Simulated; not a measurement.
# FH₅NPSi: Born-Oppenheimer dynamics

Aim: follow FH₅NPSi for 30 steps at constant energy (1000 K) and see how far bonds stretch and how energy moves between motion and potential.

Method: BLYP/6-31G* with D4 dispersion; program: unnamed code, Gaussian basis.

## 1. The relaxed structure

The geometry comes from an earlier relaxation with PBE0-D4 in a triple-zeta def2 set; it is a stationary point, not always the lowest conformer.

SMILES `N[SiH](F)P`, 9 atoms, charge 0, spin multiplicity 1.

Atoms are counted from 1 here; the program's logs count them from 0.

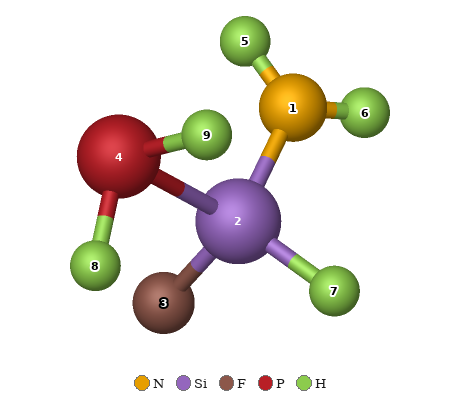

The geometry (nitrogen amber, silicon purple, fluorine brown, phosphorus red, hydrogen green); atoms are numbered from 1 in the order of the file.

## 2. Dynamics

File in.yaml:

```yaml
crystal:
  periodic: [false, false, false]
  atoms:
    - {symbol: N, position_ang: [-0.194634, 1.338237, -0.805470]}
    - {symbol: Si, position_ang: [0.555579, -0.009001, -0.099309]}
    - {symbol: F, position_ang: [1.484335, -0.856585, -1.100199]}
    - {symbol: P, position_ang: [-1.065117, -1.422510, 0.527274]}
    - {symbol: H, position_ang: [-0.969186, 1.247246, -1.441890]}
    - {symbol: H, position_ang: [0.283396, 2.217392, -0.913325]}
    - {symbol: H, position_ang: [1.465917, 0.497155, 0.953691]}
    - {symbol: H, position_ang: [-0.159626, -2.337734, 1.125464]}
    - {symbol: H, position_ang: [-1.312063, -0.720601, 1.736763]}
basis:
  gaussian: {orbitals: "6-31G*"}
hamiltonian: {xc: {name: BLYP}, dispersion: d4}
md: {timestep: 0.5 fs, n_steps: 30, ensemble: nve, temperature: 1000, initial_velocities: maxwell_boltzmann, seed: 597}
```

Command:

```sh
$ dft run in.yaml --threads 2 --pin off --events-out ev --progress --plain --max-ram 4352MiB
```

The program printed:

```text
Functional definition: BLYP
  name "BLYP"
  cite "Becke, Phys. Rev. A 38, 3098 (1988) doi:10.1103/PhysRevA.38.3098"
  cite "Lee, Yang & Parr, Phys. Rev. B 37, 785 (1988) doi:10.1103/PhysRevB.37.785"
  parameter beta = 0.0042
  parameter a = 0.04918
  parameter b = 0.132
  parameter c = 0.2533
  parameter d = 0.349
  exchange = b88_x(beta = beta)
  correlation = lyp_c(a = a, b = b, c = c, d = d)
948 factors; their error is unknown
mean field evaluation 1: about -21445.5136 eV, gradient 7.0e1 eV
mean field evaluation 2: about -21415.7745 eV, gradient 1.3e2 eV
mean field evaluation 4: about -21454.6089 eV, gradient 9.6e0 eV
mean field evaluation 8: about -21454.7738 eV, gradient 1.9e-1 eV
mean field evaluation 16: about -21454.7147 eV, gradient 1.2e-4 eV
mean field -21454.71470849 eV, -788.4462230089 hartree, gradient 4.2e-5 eV, S^2 0.000000; 0 other end points of the search recorded, 0 dependent functions left out
the calculation of the forces begins
reference -21454.71503429 eV, -788.4462349821 hartree; 25, 25 occupied and 53, 53 virtual orbitals, 948 factors
md step     0: t =     0.00 fs  T =  1000.0 K  F+E_penalty+E_count = -21455.14020010 eV  E_kin = 0.904820 eV  conserved = -21454.23538011 eV  (28 SCF iters)
these checks for a lower state are left out or cut short: starts, cluster_reference, orbital_swaps, neighbouring_geometries, increment
948 factors; their error is unknown
mean field -21454.69766501 eV, -788.4455966726 hartree, gradient 2.3e-5 eV, S^2 0.000000; 0 other end points of the search recorded, 0 dependent functions left out
the calculation of the forces begins
reference -21454.69799095 eV, -788.4456086510 hartree; 25, 25 occupied and 53, 53 virtual orbitals, 948 factors
md step     1: t =     0.50 fs  T =   982.0 K  F+E_penalty+E_count = -21455.12296797 eV  E_kin = 0.888548 eV  conserved = -21454.23442001 eV  (29 SCF iters, 3 dispersion substeps)
these checks for a lower state are left out or cut short: starts, cluster_reference, orbital_swaps, neighbouring_geometries, increment
948 factors; their error is unknown
mean field evaluation 32: about -21454.6391 eV, gradient 2.5e-5 eV
mean field -21454.63909466 eV, -788.4434442522 hartree, gradient 2.5e-5 eV, S^2 0.000000; 0 other end points of the search recorded, 0 dependent functions left out
the calculation of the forces begins
reference -21454.63942059 eV, -788.4434562299 hartree; 25, 25 occupied and 53, 53 virtual orbitals, 948 factors
md step     2: t =     1.00 fs  T =   918.8 K  F+E_penalty+E_count = -21455.06426181 eV  E_kin = 0.831350 eV  conserved = -21454.23291215 eV  (29 SCF iters, 3 dispersion substeps)
[... from here on, the SCF cycles and remarks between the steps are left out ...]
md step     3: t =     1.50 fs  T =   833.4 K  F+E_penalty+E_count = -21454.98555428 eV  E_kin = 0.754036 eV  conserved = -21454.23151823 eV  (30 SCF iters, 3 dispersion substeps)
md step     4: t =     2.00 fs  T =   748.6 K  F+E_penalty+E_count = -21454.90784549 eV  E_kin = 0.677323 eV  conserved = -21454.23052241 eV  (30 SCF iters, 3 dispersion substeps)
md step     5: t =     2.50 fs  T =   681.5 K  F+E_penalty+E_count = -21454.84664919 eV  E_kin = 0.616673 eV  conserved = -21454.22997649 eV  (31 SCF iters, 3 dispersion substeps)
md step     6: t =     3.00 fs  T =   641.9 K  F+E_penalty+E_count = -21454.81068489 eV  E_kin = 0.580838 eV  conserved = -21454.22984647 eV  (30 SCF iters, 3 dispersion substeps)
md step     7: t =     3.50 fs  T =   632.2 K  F+E_penalty+E_count = -21454.80209779 eV  E_kin = 0.571994 eV  conserved = -21454.23010353 eV  (30 SCF iters, 3 dispersion substeps)
md step     8: t =     4.00 fs  T =   647.7 K  F+E_penalty+E_count = -21454.81683285 eV  E_kin = 0.586086 eV  conserved = -21454.23074691 eV  (31 SCF iters, 3 dispersion substeps)
md step     9: t =     4.50 fs  T =   677.5 K  F+E_penalty+E_count = -21454.84477976 eV  E_kin = 0.613008 eV  conserved = -21454.23177218 eV  (31 SCF iters, 3 dispersion substeps)
md step    10: t =     5.00 fs  T =   704.2 K  F+E_penalty+E_count = -21454.87021962 eV  E_kin = 0.637152 eV  conserved = -21454.23306759 eV  (28 SCF iters, 3 dispersion substeps)
md step    11: t =     5.50 fs  T =   707.2 K  F+E_penalty+E_count = -21454.87412116 eV  E_kin = 0.639863 eV  conserved = -21454.23425822 eV  (30 SCF iters, 3 dispersion substeps)
md step    12: t =     6.00 fs  T =   669.6 K  F+E_penalty+E_count = -21454.84049211 eV  E_kin = 0.605885 eV  conserved = -21454.23460744 eV  (30 SCF iters, 3 dispersion substeps)
md step    13: t =     6.50 fs  T =   590.4 K  F+E_penalty+E_count = -21454.76754554 eV  E_kin = 0.534198 eV  conserved = -21454.23334739 eV  (30 SCF iters, 3 dispersion substeps)
md step    14: t =     7.00 fs  T =   494.2 K  F+E_penalty+E_count = -21454.67785897 eV  E_kin = 0.447167 eV  conserved = -21454.23069215 eV  (30 SCF iters, 3 dispersion substeps)
md step    15: t =     7.50 fs  T =   425.0 K  F+E_penalty+E_count = -21454.61307724 eV  E_kin = 0.384550 eV  conserved = -21454.22852686 eV  (30 SCF iters, 3 dispersion substeps)
md step    16: t =     8.00 fs  T =   416.5 K  F+E_penalty+E_count = -21454.60567084 eV  E_kin = 0.376813 eV  conserved = -21454.22885808 eV  (29 SCF iters, 3 dispersion substeps)
md step    17: t =     8.50 fs  T =   463.6 K  F+E_penalty+E_count = -21454.65079773 eV  E_kin = 0.419515 eV  conserved = -21454.23128248 eV  (29 SCF iters, 3 dispersion substeps)
md step    18: t =     9.00 fs  T =   528.7 K  F+E_penalty+E_count = -21454.71190024 eV  E_kin = 0.478371 eV  conserved = -21454.23352921 eV  (28 SCF iters, 3 dispersion substeps)
md step    19: t =     9.50 fs  T =   573.3 K  F+E_penalty+E_count = -21454.75292654 eV  E_kin = 0.518762 eV  conserved = -21454.23416408 eV  (29 SCF iters, 3 dispersion substeps)
md step    20: t =    10.00 fs  T =   582.6 K  F+E_penalty+E_count = -21454.76057669 eV  E_kin = 0.527136 eV  conserved = -21454.23344046 eV  (30 SCF iters, 3 dispersion substeps)
md step    21: t =    10.50 fs  T =   564.1 K  F+E_penalty+E_count = -21454.74263058 eV  E_kin = 0.510371 eV  conserved = -21454.23225943 eV  (29 SCF iters, 3 dispersion substeps)
md step    22: t =    11.00 fs  T =   535.0 K  F+E_penalty+E_count = -21454.71534925 eV  E_kin = 0.484088 eV  conserved = -21454.23126170 eV  (30 SCF iters, 3 dispersion substeps)
md step    23: t =    11.50 fs  T =   511.5 K  F+E_penalty+E_count = -21454.69349520 eV  E_kin = 0.462842 eV  conserved = -21454.23065301 eV  (30 SCF iters, 3 dispersion substeps)
md step    24: t =    12.00 fs  T =   504.1 K  F+E_penalty+E_count = -21454.68651739 eV  E_kin = 0.456126 eV  conserved = -21454.23039167 eV  (30 SCF iters, 3 dispersion substeps)
md step    25: t =    12.50 fs  T =   517.5 K  F+E_penalty+E_count = -21454.69864165 eV  E_kin = 0.468251 eV  conserved = -21454.23039089 eV  (30 SCF iters, 3 dispersion substeps)
md step    26: t =    13.00 fs  T =   551.8 K  F+E_penalty+E_count = -21454.72993384 eV  E_kin = 0.499316 eV  conserved = -21454.23061829 eV  (30 SCF iters, 3 dispersion substeps)
md step    27: t =    13.50 fs  T =   603.0 K  F+E_penalty+E_count = -21454.77674713 eV  E_kin = 0.545642 eV  conserved = -21454.23110519 eV  (30 SCF iters, 3 dispersion substeps)
md step    28: t =    14.00 fs  T =   662.5 K  F+E_penalty+E_count = -21454.83135804 eV  E_kin = 0.599460 eV  conserved = -21454.23189828 eV  (29 SCF iters, 3 dispersion substeps)
md step    29: t =    14.50 fs  T =   716.8 K  F+E_penalty+E_count = -21454.88156059 eV  E_kin = 0.648603 eV  conserved = -21454.23295725 eV  (29 SCF iters, 3 dispersion substeps)
these checks for a lower state are left out or cut short: starts, cluster_reference, orbital_swaps, neighbouring_geometries, increment
948 factors; their error is unknown
mean field -21454.49093897 eV, -788.4379996307 hartree, gradient 1.5e-5 eV, S^2 0.000000; 0 other end points of the search recorded, 0 dependent functions left out
the calculation of the forces begins
reference -21454.49126461 eV, -788.4380115978 hartree; 25, 25 occupied and 53, 53 virtual orbitals, 948 factors
948 factors; their error is unknown
mean field evaluation 256: about -21454.5469 eV, gradient 9.2e-1 eV
mean field -21454.49093897 eV, -788.4379996307 hartree, gradient 1.5e-5 eV, S^2 0.000000; 1 other end points of the search recorded, 0 dependent functions left out
the calculation of the forces begins
reference -21454.49126461 eV, -788.4380115978 hartree; 25, 25 occupied and 53, 53 virtual orbitals, 948 factors
md step    30: t =    15.00 fs  T =   749.1 K  F+E_penalty+E_count = -21454.91176882 eV  E_kin = 0.677756 eV  conserved = -21454.23401275 eV  (28 SCF iters, 3 dispersion substeps)
Total energy: -21454.91209446 eV, -788.4534768096 hartree
Atom 0 at    -0.282123     1.281201    -0.774411 Å, force    -0.982218     0.758428    -0.619043 eV/Å
Atom 1 at     0.557703    -0.054482    -0.113120 Å, force     1.670469    -0.001556    -0.228426 eV/Å
Atom 2 at     1.623339    -0.851328    -1.138365 Å, force    -0.981514     0.462191     0.615508 eV/Å
Atom 3 at    -1.084929    -1.343018     0.545517 Å, force    -1.896003     0.035181    -0.651605 eV/Å
Atom 4 at    -1.222106     1.244888    -1.239769 Å, force     1.108229    -0.177168     0.453784 eV/Å
Atom 5 at     0.144402     2.214753    -0.875157 Å, force    -0.108393    -0.448312     0.041877 eV/Å
Atom 6 at     1.430475     0.469905     0.979206 Å, force     0.121489     0.110972    -0.076098 eV/Å
Atom 7 at    -0.532042    -2.572441     0.828369 Å, force     0.711398    -0.902432     0.350277 eV/Å
Atom 8 at    -1.366834    -0.935598     1.880035 Å, force     0.356544     0.162697     0.113726 eV/Å
Dipole moment:    -0.158970     0.374011     0.113123 e Å
```

Wall time 70 s (2 threads of Arm Neoverse N1, shared host).

## 3. The trajectory

Every 2 steps, with energies from the start:

```tsv
time (fs)	T (K)	potential (meV)	conserved (meV)	N1–H6 (Å)
0.0	1000	0.0	0.00	1.007
1.0	919	75.9	2.47	1.067
2.0	749	232.4	4.86	1.110
3.0	642	329.5	5.53	1.123
4.0	648	323.4	4.63	1.103
5.0	704	270.0	2.31	1.055
6.0	670	299.7	0.77	0.994
7.0	494	462.3	4.69	0.945
8.0	416	534.5	6.52	0.935
9.0	529	428.3	1.85	0.972
10.0	583	379.6	1.94	1.032
11.0	535	424.9	4.12	1.087
12.0	504	453.7	4.99	1.118
13.0	552	410.3	4.76	1.117
14.0	663	308.8	3.48	1.085
15.0	749	228.4	1.37	1.031
```

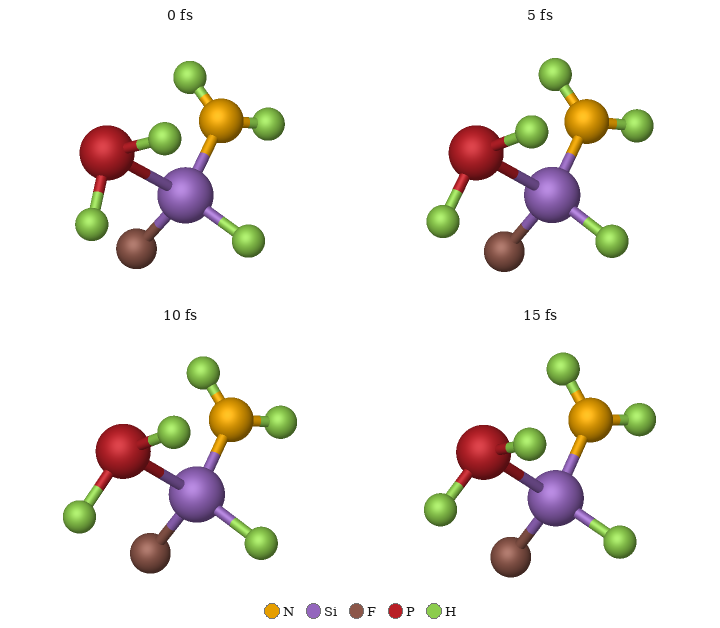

Four frames; sticks are those of the first frame.

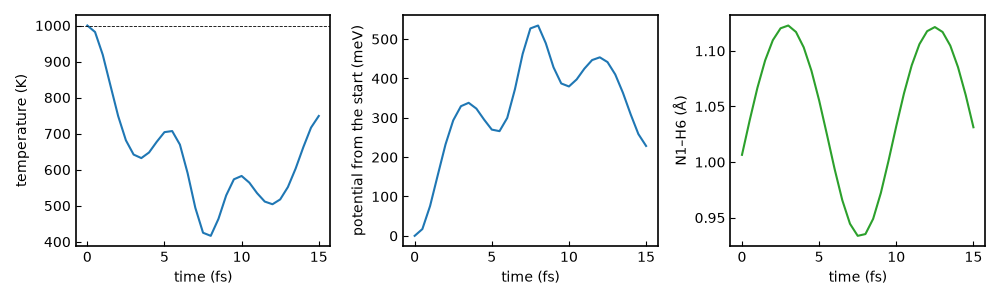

Temperature (the set value dashed), potential energy and the bond that swings most.

Positions (Å) and forces (eV/Å) at 15.0 fs:

```xyz
9

N    -0.282    1.281   -0.774   -0.982    0.758   -0.619
Si    0.558   -0.054   -0.113    1.670   -0.002   -0.228
F     1.623   -0.851   -1.138   -0.982    0.462    0.616
P    -1.085   -1.343    0.546   -1.896    0.035   -0.652
H    -1.222    1.245   -1.240    1.108   -0.177    0.454
H     0.144    2.215   -0.875   -0.108   -0.448    0.042
H     1.430    0.470    0.979    0.121    0.111   -0.076
H    -0.532   -2.572    0.828    0.711   -0.902    0.350
H    -1.367   -0.936    1.880    0.357    0.163    0.114
```

## 4. What came out

| quantity | value |
| --- | --- |
| length | 30 steps of 0.5 fs |
| temperature, first and last frame | 1000, 749 K |
| temperature, second half | mean 557 K, from 416 to 749 K |
| swing of the potential | 535 meV |
| largest change of the conserved energy | 6.85 meV |
| range of N1–H6 | 0.934 to 1.123 Å |

What this shows: From 1000 K at the start the temperature swings between 416 and 1000 K: with 9 atoms it has no steady value yet; starting near a minimum, about half of the kinetic energy flows into the potential. The conserved energy moves by 6.85 meV, 1.3 % of the potential's swing, so the step is short enough for this stretch. N1–H6 swings most, by 0.19 Å; no bond breaks. A run of 15 fs gives no averages.
